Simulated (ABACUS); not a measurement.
# Run report: Nd, geometry relaxation (part 1 of 2)

Nd (Im-3m, 1 atom in the cell), computed with Kohn-Sham DFT of a periodic cell, PBE, PseudoDojo NC SR 0.4.1 PBE standard, lanthanides 3+ (f in core), no spin polarisation (ABACUS 3.10.1).

The structure derives from a Materials Project entry.

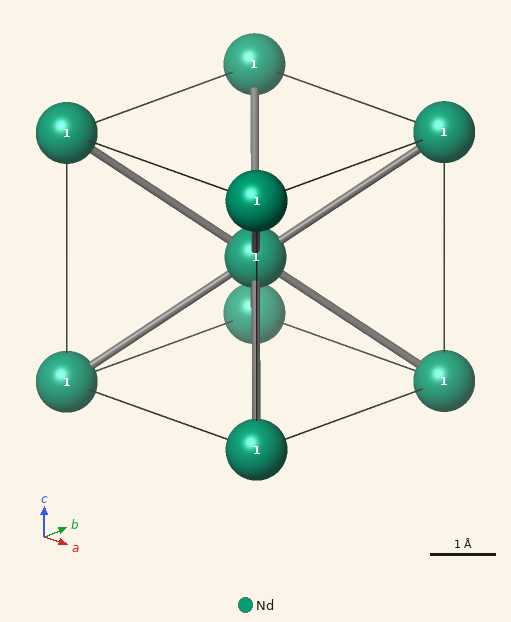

Fig. 1: The starting structure (ball-and-stick view of the cell 2 times as large as that of the calculation, set on its symmetry axes, seen at an oblique angle; atoms are numbered from 1 in the order of the input). Near neighbours in the crystal (not all of them lie inside the picture): Nd has 8 Nd at 3.59 Å.

## The input
```
INPUT_PARAMETERS
suffix              Nd
calculation         cell-relax
basis_type          pw
pseudo_dir          ./
symmetry            1
dft_functional      pbe
ecutwfc             49
pseudo_rcut         10
nspin               1
nbands              10
ks_solver           dav
smearing_method     fd
smearing_sigma      0.00367493
scf_thr             1e-08
scf_nmax            100
mixing_type         broyden
mixing_beta         0.7
cal_force           1
cal_stress          1
relax_nmax          60
force_thr_ev        0.02
relax_method        cg
out_stru            1
stress_thr          1
kpar                4
```

## File STRU
```
ATOMIC_SPECIES
Nd 144.2420 Nd.upf

LATTICE_CONSTANT
1.8897261246

LATTICE_VECTORS
-2.0754700287 2.0754700287 2.0754700287
2.0754700287 -2.0754700287 2.0754700287
2.0754700287 2.0754700287 -2.0754700287

ATOMIC_POSITIONS
Direct

Nd
0.0
1
0.0000000000 0.0000000000 0.0000000000 1 1 1
```

## File KPT
```
K_POINTS
0
Gamma
7 7 7 0 0 0
```

Run on 4 threads of AMD EPYC (Zen 3), 16 GiB of memory available, shared host.

Command:
```bash
OMP_NUM_THREADS=1 mpirun -np 4 abacus > log
```

## Log
```
ABACUS v3.10.1

               Atomic-orbital Based Ab-initio Computation at UStc

 ------------------------------------------------------------------------------------

 READING GENERAL INFORMATION
                           global_out_dir = OUT.Nd/
                           global_in_card = INPUT
                               pseudo_dir = ./
                              orbital_dir =
                                    DSIZE = 4
                                    GSIZE = 1

 READING UNITCELL INFORMATION
                                    ntype = 1
                  lattice constant (Bohr) = 1.88973
              lattice constant (Angstrom) = 1

 READING ATOM TYPE 1
                               atom label = Nd
                      L=0, number of zeta = 1
                      L=1, number of zeta = 1
                      L=2, number of zeta = 1
             number of atom for this type = 1

                        TOTAL ATOM NUMBER = 1
DIRECT COORDINATES
    atom                   x                   y                   z     mag                  vx                  vy                  vz
taud_Nd1            0.0000000000        0.0000000000        0.0000000000  0.0000        0.0000000000        0.0000000000        0.0000000000

                          Volume (Bohr^3) = 241.327
                             Volume (A^3) = 35.7609

 Lattice vectors: (Cartesian coordinate: in unit of a_0)
             -2.07547            +2.07547            +2.07547
             +2.07547            -2.07547            +2.07547
             +2.07547            +2.07547            -2.07547
 Reciprocal vectors: (Cartesian coordinate: in unit of 2 pi/a_0)
                   +0           +0.240909           +0.240909
            +0.240909                  +0           +0.240909
            +0.240909           +0.240909                  +0
 The esolver type has been set to : ksdft_pw

                PAO radial cut off (Bohr) = 10

 Read in pseudopotential file is Nd.upf
                     pseudopotential type = NC
          exchange-correlation functional = PBE
                 nonlocal core correction = 1
                        valence electrons = 11
                                     lmax = 3
                           number of zeta = 4
                     number of projectors = 7
                           L of projector = 0
                           L of projector = 0
                           L of projector = 1
                           L of projector = 1
                           L of projector = 2
                           L of projector = 2
                           L of projector = 3
     initial pseudo atomic orbital number = 10

 SETUP THE ELECTRONS NUMBER
            electron number of element Nd = 11
      total electron number of element Nd = 11
            AUTOSET number of electrons:  = 11
                           occupied bands = 6
                                   NBANDS = 10
                                   NLOCAL = 9

%%%%%%%%%%%%%%%%%%%%%%%%%%%%%%%%%%%%%%%%%%%%%%%%%%%%%%%%%%%%%%%%%%%%%%%%%%%%%%%%%%%%%%%%%%%%%%%%%%%%%%%%%%
 Warning: the number of valence electrons in pseudopotential > 6 for Nd: [Xe] 4f4 6s2
 Pseudopotentials with additional electrons can yield (more) accurate outcomes, but may be less efficient.
 If you're confident that your chosen pseudopotential is appropriate, you can safely ignore this warning.
%%%%%%%%%%%%%%%%%%%%%%%%%%%%%%%%%%%%%%%%%%%%%%%%%%%%%%%%%%%%%%%%%%%%%%%%%%%%%%%%%%%%%%%%%%%%%%%%%%%%%%%%%%

 SETUP THE PLANE WAVE BASIS
 energy cutoff for charge/potential (unit:Ry) = 196
            fft grid for charge/potential = [ 32, 32, 32 ]
                        fft grid division = [ 1, 1, 1 ]
        big fft grid for charge/potential = [ 32, 32, 32 ]
                                     nbxx = 32768
                                     nrxx = 32768

 SETUP PLANE WAVES FOR CHARGE/POTENTIAL
                    number of plane waves = 11057
                         number of sticks = 677

 PARALLEL PW FOR CHARGE/POTENTIAL
     PROC   COLUMNS(POT)             PW
        1            677          11057
 --------------- sum -------------------
        1            677          11057
                            number of |g| = 142
                                  max |g| = 17.6433
                                  min |g| = 0

----------- Double Check Mixing Parameters Begin ------------
mixing_type: broyden
mixing_beta: 0.7
mixing_gg0: 1
mixing_gg0_min: 0.1
mixing_ndim: 8
----------- Double Check Mixing Parameters End ------------

 LATTICE VECTORS: (CARTESIAN COORDINATE: IN UNIT OF A0)
             -2.07547            +2.07547            +2.07547
             +2.07547            -2.07547            +2.07547
             +2.07547            +2.07547            -2.07547
                       right hand lattice = 1
                                   NORM_A = 3.59482
                                   NORM_B = 3.59482
                                   NORM_C = 3.59482
                           ALPHA (DEGREE) = 109.471
                           BETA  (DEGREE) = 109.471
                           GAMMA (DEGREE) = 109.471

 The lattice vectors have been changed (STRU_SIMPLE.cif)

(for optimal symmetric configuration:)
                             BRAVAIS TYPE = 2
                     BRAVAIS LATTICE NAME = 02. Cubic I (body-centered)
                                    ibrav = 2
                                    IBRAV = 2
                                  BRAVAIS = BODY CENTERED CUBIC
                       LATTICE CONSTANT A = 4.15094
Original cell was already a primitive cell.
                        ROTATION MATRICES = 48
              PURE POINT GROUP OPERATIONS = 48
                   SPACE GROUP OPERATIONS = 48
                              POINT GROUP = O_h
               POINT GROUP IN SPACE GROUP = O_h

 SETUP K-POINTS
                                    nspin = 1
                   Input type of k points = Monkhorst-Pack(Gamma)
                                   nkstot = 343
                       right hand lattice = 1
(for reciprocal lattice: )
                             BRAVAIS TYPE = 3
                     BRAVAIS LATTICE NAME = 03. Cubic F (face-centered)
                                    ibrav = 3
                       right hand lattice = 1
(for k-lattice: )
                             BRAVAIS TYPE = 3
                     BRAVAIS LATTICE NAME = 03. Cubic F (face-centered)
                                    ibrav = 3
                       right hand lattice = 1
                        ROTATION MATRICES = 48
                               nkstot_ibz = 20
K-POINTS REDUCTION ACCORDING TO SYMMETRY
     IBZ    DIRECT_X    DIRECT_Y    DIRECT_Z  WEIGHT  ibz2bz
       1  0.00000000  0.00000000  0.00000000  0.0029       0
       2 -0.14285714  0.14285714  0.00000000  0.0350       1
       3 -0.28571429  0.28571429  0.00000000  0.0350       2
       4 -0.42857143  0.42857143  0.00000000  0.0350       3
       5 -0.14285714 -0.14285714  0.28571429  0.0700       8
       6 -0.14285714 -0.28571429  0.42857143  0.1399       9
       7  0.42857143  0.42857143  0.14285714  0.0700      10
       8  0.42857143  0.28571429  0.28571429  0.0700      16
       9 -0.14285714 -0.14285714  0.42857143  0.0233      57
      10  0.42857143  0.28571429  0.14285714  0.0700      58
      11 -0.14285714  0.14285714  0.14285714  0.0175      62
      12  0.28571429  0.28571429  0.28571429  0.0233      65
      13  0.28571429  0.14285714 -0.28571429  0.0700      68
      14 -0.42857143  0.42857143  0.14285714  0.0700      74
      15 -0.42857143  0.28571429  0.28571429  0.0700      75
      16  0.42857143  0.28571429  0.42857143  0.0700      81
      17  0.28571429  0.28571429 -0.28571429  0.0175     117
      18 -0.42857143  0.42857143  0.28571429  0.0700     123
      19  0.42857143  0.42857143  0.42857143  0.0233     130
      20 -0.42857143  0.42857143  0.42857143  0.0175     172

                               nkstot now = 20
[... K-POINTS DIRECT COORDINATES: 20 rows ...]

           k-point number in this process = 5
       minimum distributed K point number = 5
[... stars of the k points ...]

[... K-POINTS CARTESIAN COORDINATES: 5 rows ...]

[... K-POINTS DIRECT COORDINATES: 5 rows ...]

 SETUP PLANE WAVES FOR WAVE FUNCTIONS
     energy cutoff for wavefunc (unit:Ry) = 49
              fft grid for wave functions = [ 32, 32, 32 ]
                    number of plane waves = 1721
                         number of sticks = 197

 PARALLEL PW FOR WAVE FUNCTIONS
     PROC   COLUMNS(POT)             PW
        1            197           1721
 --------------- sum -------------------
        1            197           1721

 SETUP NONLOCAL PSEUDOPOTENTIALS IN PLANE WAVE BASIS
 Nd non-local projectors:
 projector 1 L=0
 projector 2 L=0
 projector 3 L=1
 projector 4 L=1
 projector 5 L=2
 projector 6 L=2
 projector 7 L=3
      TOTAL NUMBER OF NONLOCAL PROJECTORS = 25

 Init Non-Local PseudoPotential table :
 Init Non-Local-Pseudopotential done.

                                     npwx = 1433

 Make real space PAO into reciprocal space.
       max mesh points in Pseudopotential = 1001
     dq(describe PAO in reciprocal space) = 0.01
                                    max q = 1408

 number of pseudo atomic orbitals for Nd is 4
WARNING: norm of atomic wavefunction # 3 of atomic type Nd is 0.999619, renormalized
WARNING: norm of atomic wavefunction # 4 of atomic type Nd is 0.998596, renormalized

 -------------------------------------------
 STEP OF RELAXATION : 1
 -------------------------------------------
                                 init_chg = atomic

 PW ALGORITHM --------------- ION=   1  ELEC=   1--------------------------------
 Notice: Threshold on eigenvalues was too large.
 hsover_error=0.11 > DRHO=0.0019486
 Origin diag ethr = 0.01
 New diag ethr = 1.77145e-05

 Density error is 0.00272766274239
                          Error Threshold = 1.77145404868e-05
----------------------------------------------------------
     Energy           Rydberg                 eV
----------------------------------------------------------
 E_KohnSham     -76.4336719735       -1039.9334579030
 E_Harris       -76.6252349469       -1042.5398058665
 E_Fermi        0.7751455451         10.5463961926
----------------------------------------------------------

 PW ALGORITHM --------------- ION=   1  ELEC=   2--------------------------------

 Density error is 0.000102285334393
                          Error Threshold = 2.47969340217e-05
----------------------------------------------------------
     Energy           Rydberg                 eV
----------------------------------------------------------
 E_KohnSham     -76.4340557981       -1039.9386801042
 E_Harris       -76.4509943650       -1040.1691411306
 E_Fermi        0.7716849130         10.4993118774
----------------------------------------------------------

 PW ALGORITHM --------------- ION=   1  ELEC=   3--------------------------------

 Density error is 9.07386938733e-06
                          Error Threshold = 9.29866676299e-07
----------------------------------------------------------
     Energy           Rydberg                 eV
----------------------------------------------------------
 E_KohnSham     -76.4340663840       -1039.9388241331
 E_Harris       -76.4351754909       -1039.9539143067
 E_Fermi        0.7714836573         10.4965736529
----------------------------------------------------------

 PW ALGORITHM --------------- ION=   1  ELEC=   4--------------------------------

 Density error is 1.63151073161e-08
                          Error Threshold = 8.2489721703e-08
```
